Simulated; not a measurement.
# Vibrational spectrum of crystalline CaTl

CaTl (space group Pm3̄m, No. 221), with a = 3.819 Å. Frequencies computed with PBEsol by density-functional perturbation theory on 4 × 4 × 4 wavevectors (a plane-wave cutoff of 420 eV and 12 × 12 × 12 k-points), at the computed lattice constants. Acoustic and optical branches have colours of their own. The density of states beside it is slightly smoothed.

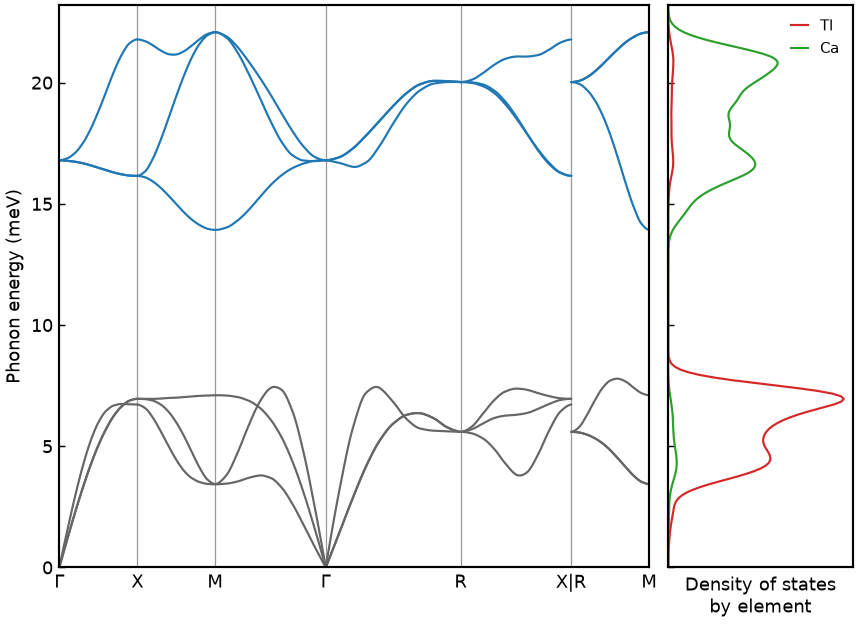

With two atoms in the primitive cell there are six branches, three of them acoustic. The highest frequency on these lines is 22.1 meV, at M. A gap from 7.8 to 13.9 meV parts the acoustic from the optical branches. Tl has most of the kinetic energy under the gap (about 95 %), Ca over it (about 95 %). Half of the modes lie below 7.8 meV, and the density of states is highest near 6.9 meV. The slopes of the acoustic branches next to Γ give speeds of sound towards X of 2.1 km/s for the two transverse waves and 2.7 km/s for the longitudinal one. At 300 K the thermal energy kT corresponds to 25.9 meV; the harmonic heat capacity then reaches 98 % of the classical 3R per mole of atoms. The zero-point energy comes to 18.3 meV per atom.

The run (DFPT phonons, PBEsol, CaTl, 2 atoms, k-mesh 12×12×12, cutoff 420 eV, q-mesh 4×4×4) took 4 min on 4 threads of Intel Xeon Platinum 8488C (Sapphire Rapids), shared host.
